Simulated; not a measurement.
# Charge state +1 of Ag_C in C (Fd-3m), part 2 of 2

One charge state (+1) of a substitutional impurity in C (Fd-3m), run in a cell of 128 host atoms with 1 C taken out and 1 Ag put in.

Plane-wave PAW DFT, PBEsol; relaxation and single points of a defect supercell at fixed charge in a uniform background.

So far: The structure; Relaxing the atoms, PBEsol.

**2. Relaxing the atoms, PBEsol (continued)**

Level of this step: plane-wave PAW DFT, PBEsol; relaxation of all atoms of a defect supercell at fixed charge in a uniform background; PAW set soft_1.

The steps of the relaxation:

| step | energy less that of the first step (eV) | largest force component (eV/Å) |
| --- | --- | --- |
| 1 | 0.0000 | 19.6571 |
| 2 | -17.0507 | 7.1924 |
| 3 | -21.6561 | 0.9361 |
| 4 | -21.6591 | 0.5122 |
| 5 | -20.9372 | 2.4908 |
| 6 | -21.7337 | 0.3260 |
| 7 | -21.7679 | 0.1530 |
| 8 | -21.4739 | 1.6927 |
| 9 | -21.7733 | 0.0348 |
| 10 | -21.7734 | 0.0307 |
| 11 | -21.7735 | 0.0193 |
| 12 | -21.7735 | 0.0091 |

Relaxation steps 5, 8 were tried and not accepted.

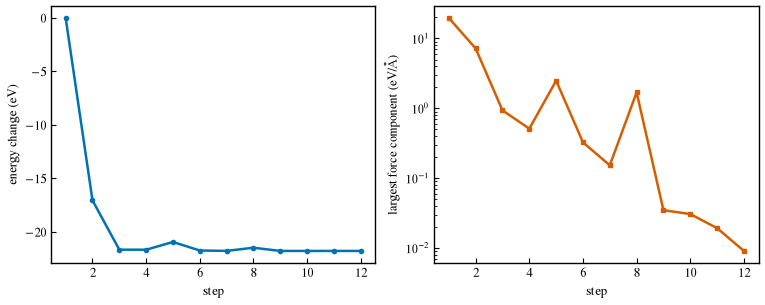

Energy and largest force along the relaxation.

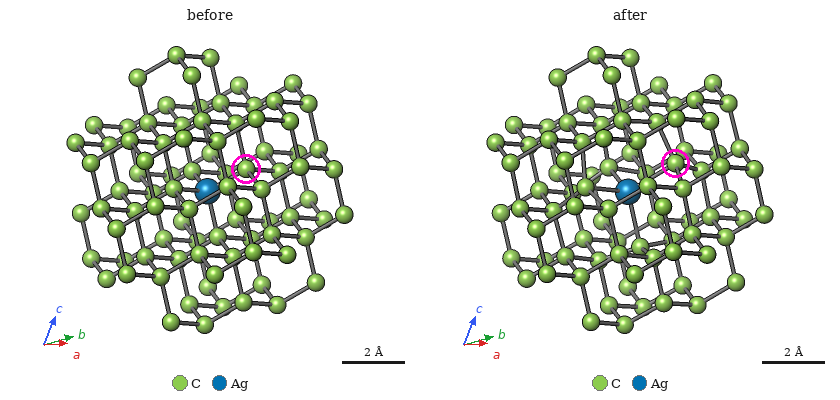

Before and after: the atoms that start within 5 Å of the centre. C86, which moves most, is ringed if it is among them.

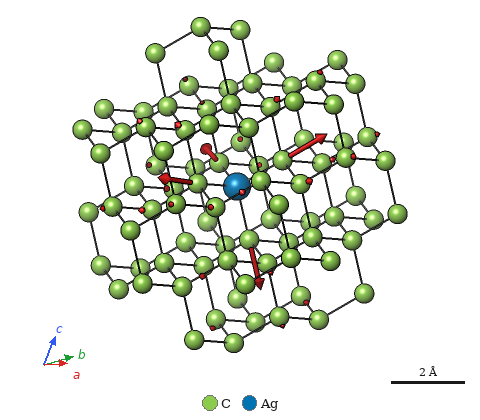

Displacements in the relaxation from the typed sites near the centre, exaggerated, the mean shift taken out; the longest in the cell stands for 0.37 Å.

The atoms that moved most (Å, from the sites as typed, ahead of the random displacement, the mean shift of all atoms taken out):

| atom | dx | dy | dz | length |
| --- | --- | --- | --- | --- |
| C86 | 0.217 | 0.213 | 0.213 | 0.371 |
| C84 | -0.191 | -0.230 | 0.202 | 0.361 |
| C78 | -0.190 | 0.202 | -0.230 | 0.360 |
| C54 | 0.160 | -0.181 | -0.181 | 0.302 |
| C91 | -0.012 | -0.048 | 0.045 | 0.067 |
| C79 | -0.012 | 0.045 | -0.048 | 0.067 |
| C117 | 0.018 | 0.042 | 0.042 | 0.062 |
| C87 | 0.037 | 0.041 | 0.017 | 0.058 |

The largest force component ends at 0.0091 eV/Å, within the tolerance of 0.02 eV/Å. The energy fell by 21.77 eV, counted from the randomly displaced start.

Neighbours of Ag85 at the end:

| atom | distance (Å) |
| --- | --- |
| C78 | 1.884 |
| C84 | 1.884 |
| C86 | 1.891 |
| C54 | 1.892 |
| C115 | 2.509 |
| C109 | 2.509 |
| C117 | 2.529 |
| C93 | 2.566 |
| C87 | 2.567 |
| C83 | 2.571 |
| C77 | 2.571 |
| C91 | 2.579 |
| C79 | 2.579 |
| C61 | 2.581 |
| C55 | 2.582 |
| C53 | 2.603 |

**3. Single point on the relaxed structure**

Defect states can disperse in a cell of this size, so the energy is taken again at a 2×2×2 shifted mesh, on the relaxed structure. This run also reports how far each state near the gap is spread, and the spin density at the nuclei.

The sampling is now a 2×2×2 shifted mesh.

Contents of qp1_M2.point/input.yaml:

```yaml
crystal:
  checkpoint: "../qp1_M2.relax.run"
  host: checkpoint
total_charge: 1
basis:
  ecutwfc: 420
  xc_grid: 2
hamiltonian:
  xc: pbesol
  pseudopotentials: { kind: paw, paw: { folder: soft_1 }, xc_functional: pbe }
kpoints:
  mp_grid: { grid: [2, 2, 2], shift: [0.5, 0.5, 0.5] }
magnetization:
  spin_polarized: true
  initial_magnetization: 2
  spin_locking: { lock_magnetization: hard }
scf:
  occupations: { method: fermi_dirac, width: 0.01 }
  max_iter: 80
output:
  forces: true
  eigenvalues: true
  charged_corrections:
    epsilon: 5.87
    static_epsilon: 5.87
    defect_position: [0.5, 0.5, 0.5]
  eigenstates: { localisation: true }
  populations: true
  efg: {}
checkpoint:
  read: "../qp1_M2.relax.run"
  write: "../qp1_M2.point.run"
  compress: false
  write_wavefunctions: false
  write_every: 100000
```

Launch:

```sh
$ dft run input.yaml --threads 4 --pin off --max-ram 7536MiB --backend cpu --events-out ev --progress --plain --runs-dir out
```

Numbers of over 12 decimals in the logs are rounded to 6 here.

Log:

```text
[...]
crystal.checkpoint: the structure is that of <dir>, a `relax` run, at its step 12: its result, under pbesol at a charge of 1 e; 128 atoms read, 0 with a starting moment; crystal.structure_sha256 for this input is
Ag: output.efg is read without spin–orbit coupling, which moves field gradients at and beside such atoms by some per cent and up to a factor of two; PAW files take it under magnetization.noncollinear and magnetization.spin_orbit
[...]
Crystal: 128 atoms, lattice volume = 718.100 Å³
Basis set: ecut = 420 eV, 14163 PW (Γ), exchange–correlation on 144×144×144 points (8 copies of the dense FFT grid, shifted against one another)
Bands: 392, of which v1, the nominal top of the filled ones, is band 263 counted from 1 (262 counted from 0)
Symmetry: 1 space group operations
[...]
k-points: 4 of 8 (time reversal used)
[...]
Stability of the state it starts from, as read at its close in the collinear treatment: not read negative (Ritz values of 1 − χ₀K, real part plus size of imaginary part, from 0.55 to 0.92, by its mixing steps under no symmetry); [...]
Starting moments: Σ|m| = 2 μB on 128 of 128 sites; this step starts from the density that it was given
[...]
iter 1 solved again at ethr=2.71e-5 eV; its pass at ethr=3.10e-3 eV (dr2=1.43e-1 eV) is discarded
[...]
SCF iter   9: F=-38850.089705 eV  HF=-38850.089705 eV  |F-HF|=1.54e-9  |Δ(HF+E_count)|=   8.35e-9  Δρ=3.51e-7 (↑3.51e-7 ↓3.49e-7)  dr2=2.50e-9  dr2_m=2.59e-10  M=2.000 μB ∫|m|=2.122 μB  ethr=1.16e-11  ⟨swp⟩=3.1  Hψ=6418  notcnv=0
SCF 1 converged in 9 iterations: F = -38850.089705 eV  dr2 = 2.50e-9
[...]
SCF converged after 9 iterations
[...]
Magnetization: 2.0000 μB (264.0000 up, 262.0000 down)
Absolute magnetization: 2.1255 μB (∫|ρ↑−ρ↓|, with the PAW one-centre terms)
[...]
Per-site moments (μB) at R_I (Å): [(-9.7259534738734e-5, 0.634057), (0.000590193, 0.633806), (1.116566754570818e-5, 0.633593), [... 125 left out ...]
Free energy (F): -38850.089705 eV
[...]
Internal energy: -38850.089339 eV  (E = F + TS)
E sigma→0 (E₀):  -38850.089522 eV
Entropy (-TS):   -0.000366 eV (-0.003 meV/atom)
Fermi energy:    15.204417 (↑ 15.227804, ↓ 14.342398) eV
[...]
--- Forces (eV/Å), atoms counted from 1 ---
  atom   1  C      0.03288234     0.03312566     0.03330449
  atom   2  C     -0.02556942    -0.03948604    -0.03966559
  [... 50 atoms left out ...]
  atom  53  C      0.06363761     0.00048301     0.00000129
  atom  54  C      0.03993170     0.02227138     0.03261842
  atom  55  C      0.19722794    -0.17530578    -0.09389990
  [... 5 atoms left out ...]
  atom  61  C      0.19925551    -0.09551192    -0.17946645
  [... 16 atoms left out ...]
  atom  78  C     -0.25411452    -0.18262080     0.37406368
  [... 5 atoms left out ...]
  atom  84  C     -0.24206215     0.37141024    -0.19414277
  atom  85  Ag     0.27530145     0.02038961     0.02252113
  atom  86  C     -0.12124374    -0.08503293    -0.08304619
  [... 22 atoms left out ...]
  atom 109  C     -0.02059866     0.08000701    -0.21470510
  [... 5 atoms left out ...]
  atom 115  C     -0.01885667    -0.21166077     0.07823888
  [... 13 atoms left out ...]
  max |Σ_I F_I| component: 2.05e-5 eV/Å
--- PAW observables at the nuclei: V_zz in 10²¹ V/m², potentials from the cell's mean, atoms counted from 1 ---
  [... 104 lines on atoms farther from the defect left out ...]
  atom  53  C  V_zz =    +0.300034   η = 0.8576   by run symmetry: allowed
            electrostatic potential = -419.419646 V   contact ρ = 860.064876 e/Å³   contact ρ_s (e/Å³): all electrons -0.002862, valence +0.001564
  atom  54  C  V_zz =    +1.337671   η = 0.1867   by run symmetry: allowed
[...]
atom  55  C  V_zz =    +0.255574   η = 0.3795   by run symmetry: allowed
[...]
atom  61  C  V_zz =    +0.255134   η = 0.3908   by run symmetry: allowed
[...]
atom  78  C  V_zz =    +0.532639   η = 0.5278   by run symmetry: allowed
[...]
atom  84  C  V_zz =    +0.529235   η = 0.5249   by run symmetry: allowed
[...]
atom  85  Ag V_zz =   +16.031822   η = 0.8975   by run symmetry: allowed
[...]
atom  86  C  V_zz =    -1.154690   η = 0.1163   by run symmetry: allowed
[...]
atom 109  C  V_zz =    +0.304484   η = 0.0266   by run symmetry: allowed
[...]
atom 115  C  V_zz =    +0.305297   η = 0.0238   by run symmetry: allowed
[...]
--- Charged-cell corrections in eV (Makov–Payne, q = +1.000 e, ε = 5.870) ---
[...]
E_corr1          = +0.395605  (monopole, q²α_M/2εL)
[...]
--- Band table (eV; the first three rows and the last of 8) ---
[...]
[... further k-points left out ...]
--- Löwdin populations: 128 sites ---
  site symbol       q [e]    m [muB]
     0      C      3.9823    -0.0002
     1      C      3.9816     0.0010
  [... 50 atoms left out ...]
    52      C      3.9893    -0.0001
    53      C      4.1161     0.1510
    54      C      3.9948    -0.0022
  [... 5 atoms left out ...]
    60      C      3.9949    -0.0022
  [... 16 atoms left out ...]
    77      C      4.1473     0.3138
  [... 5 atoms left out ...]
    83      C      4.1473     0.3152
    84     Ag     17.7765     0.2021
    85      C      4.2094     0.4951
  [... 22 atoms left out ...]
   108      C      4.0025    -0.0081
  [... 5 atoms left out ...]
   114      C      4.0025    -0.0081
  [... 13 atoms left out ...]
  spilling = 0.003370 (of n_electrons = 526.000000)
```

Wall time 5.2 min (4 threads of Arm Neoverse V1, shared host); peak memory 5.7 GiB; 19 min of CPU time.

The column dr2 measures how far the density is from self-consistency, as an energy; F and HF (Harris–Foulkes) agree once it is small.

Under PBEsol at a 2×2×2 shifted mesh the largest force component on this structure is 0.37 eV/Å, so it isn't at rest in these settings.

States next to the filling edge at the first k-point, on the run's own zero (eigenstates.tsv). The participation number counts the atoms that a state is spread over, of 128; bands count from 0.

| spin | band | energy (eV) | occupation | participation | largest share on | share |
| --- | --- | --- | --- | --- | --- | --- |
| down | 256 | 12.284 | 1.00 | 80.3 | Ag85 | 0.04 |
| down | 257 | 12.575 | 1.00 | 115.4 | C10 | 0.01 |
| down | 258 | 12.578 | 1.00 | 115.6 | C34 | 0.01 |
| down | 259 | 13.034 | 1.00 | 115.0 | C1 | 0.01 |
| down | 260 | 13.501 | 1.00 | 113.7 | C1 | 0.01 |
| down | 261 | 13.505 | 1.00 | 114.1 | C1 | 0.01 |
| down | 262 | 15.684 | 0.00 | 8.3 | C86 | 0.27 |
| down | 263 | 15.733 | 0.00 | 9.0 | C84 | 0.20 |
| down | 264 | 15.792 | 0.00 | 12.2 | C54 | 0.17 |
| down | 265 | 18.394 | 0.00 | 114.2 | C53 | 0.02 |
| down | 266 | 18.407 | 0.00 | 113.3 | C76 | 0.02 |
| up | 257 | 12.558 | 1.00 | 114.7 | C4 | 0.01 |
| up | 258 | 12.562 | 1.00 | 115.2 | C34 | 0.02 |
| up | 259 | 13.008 | 1.00 | 111.8 | C1 | 0.01 |
| up | 260 | 13.473 | 1.00 | 111.3 | C1 | 0.01 |
| up | 261 | 13.483 | 1.00 | 112.4 | C1 | 0.01 |
| up | 262 | 15.068 | 1.00 | 7.9 | C86 | 0.30 |
| up | 263 | 15.272 | 0.01 | 9.5 | C84 | 0.19 |
| up | 264 | 15.468 | 0.00 | 9.5 | C54 | 0.25 |
| up | 265 | 18.379 | 0.00 | 114.3 | C53 | 0.02 |
| up | 266 | 18.393 | 0.00 | 111.6 | C76 | 0.02 |
| up | 267 | 18.411 | 0.00 | 116.6 | C128 | 0.02 |

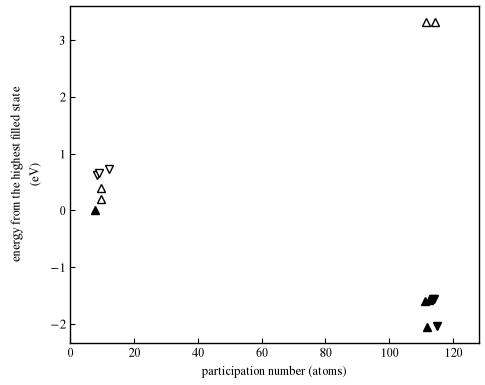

States next to the filling edge at the first k-point: energy against spread. Filled marks are occupied, open marks empty; triangles up and down are the spins.

Under PBEsol at the first k-point of a 2×2×2 shifted mesh, the highest filled state is spin up, spread over 8 of 128 atoms, and the lowest empty one, 0.20 eV above it, is spin up, spread over 10 of 128 atoms.

Löwdin populations of the atoms near the centre, and their excess over far atoms of the same element, which can also hold differences between inequivalent host sites (the log counts sites from 0):

| atom | distance from the centre (Å) | electrons | excess |
| --- | --- | --- | --- |
| Ag85 | 0.05 | 17.777 | - |
| C54 | 1.84 | 4.116 | 0.134 |
| C78 | 1.90 | 4.147 | 0.165 |
| C84 | 1.90 | 4.147 | 0.165 |
| C86 | 1.91 | 4.209 | 0.227 |
| C55 | 2.54 | 3.995 | 0.013 |
| C61 | 2.54 | 3.995 | 0.013 |
| C109 | 2.55 | 4.002 | 0.020 |

The largest moments in the atoms' spheres: C86 0.21, Ag85 0.19, C84 0.13, C78 0.13, C54 0.07, C88 0.02 μB.

Isotropic hyperfine couplings from the contact spin densities (Fermi contact term with core polarisation, no dipolar part), the largest:

| atom | isotope | distance from the centre (Å) | contact spin density (e/Å³) | A (MHz) |
| --- | --- | --- | --- | --- |
| Ag85 | 107Ag | 0.05 | -1.65 | 22.2 |
| C88 | 13C | 3.92 | 0.202 | 16.8 |
| C94 | 13C | 3.92 | 0.202 | 16.8 |
| C118 | 13C | 3.92 | 0.193 | 16.0 |
| C86 | 13C | 1.91 | 0.177 | 14.8 |
| C90 | 13C | 3.92 | 0.163 | 13.6 |
| C72 | 13C | 3.92 | 0.163 | 13.6 |
| C82 | 13C | 3.91 | 0.152 | 12.6 |
| C70 | 13C | 3.91 | 0.151 | 12.6 |
| C114 | 13C | 3.91 | 0.144 | 12.0 |

From the caveats of place-levels on the PBEsol run of this state at a 2×2×2 shifted mesh, each cut to its opening words:

- charge +1 (2 μB): its moments are held at its close (magnetization.spin_locking), by a field of 0.023 eV a Bohr magneton, and its energy and levels are of the state that this [...]

**4. Summary of results**

| Property | Result |
| --- | --- |
| charge | +1 |
| total moment | 2.00 μB, locked in the input |
| energy gained in the first finished relaxation of this state as set up | 21.77 eV, from the randomly displaced start |
| largest displacement from the ideal sites | 0.37 Å |
| neighbours of Ag85 | C 1.88, C 1.88, C 1.89, C 1.89, C 2.51, C 2.51, C 2.53, C 2.57, C 2.57 Å |
| correction by place-levels, image charge and alignment (PBEsol) | 0.69 eV |
| move of Ag85 off its site | 0.05 Å |
| highest filled state at the first k-point | spin up, spread over 8 of 128 atoms |
| lowest empty state at the first k-point | 0.20 eV above it, spin up, spread over 10 of 128 atoms |

At charge +1 the cell relaxes by 21.77 eV from its start (a figure that depends in part on that start) in its first finished relaxation; after the last one (PBEsol) atoms stand up to 0.37 Å from the ideal sites; at the first k-point the highest filled state is spread over 8 of 128 atoms and the lowest empty one lies 0.20 eV above it. place-levels (PBEsol) holds charge +1 at 2 μB (lowest) and 0 μB (0.01 eV over the lowest), and puts (+1/0) at 1.22 eV above the valence top, with a gap of 4.02 eV. The energy fell by 21.774 eV from the randomly displaced start; against the sites as typed, C86 ends farthest off, by 0.37 Å, once the mean shift is taken out. Against a neutral run at the same places, place-levels reads the difference in charge as narrow (1.42 Å where it is widest against the cell, wide from 1.42 Å); the carrier so read can be that of either run. Keep in mind: PBEsol makes the gap too small and tends to spread out bound carriers; spin–orbit coupling, which can matter with heavy atoms, is left out; force components of up to 0.37 eV/Å remain in a run at the final settings.

[Logs are printed without paths, hosts, clocks, repeated set-up lines and the standing remarks that a program may print on its own settings, such as how far it seeks lower states.]

[Hosts, paths, dates, database ids (printed as entryN), source tags and the programs' standing remarks are cut or masked in the printed files.]

[A defect's name tells the site on which it was built; relaxed atoms can leave that site.]

[For some hosts the program warned that the k-mesh of the response run may be too coarse for force constants and the static dielectric constant; such warnings are not shown here.]
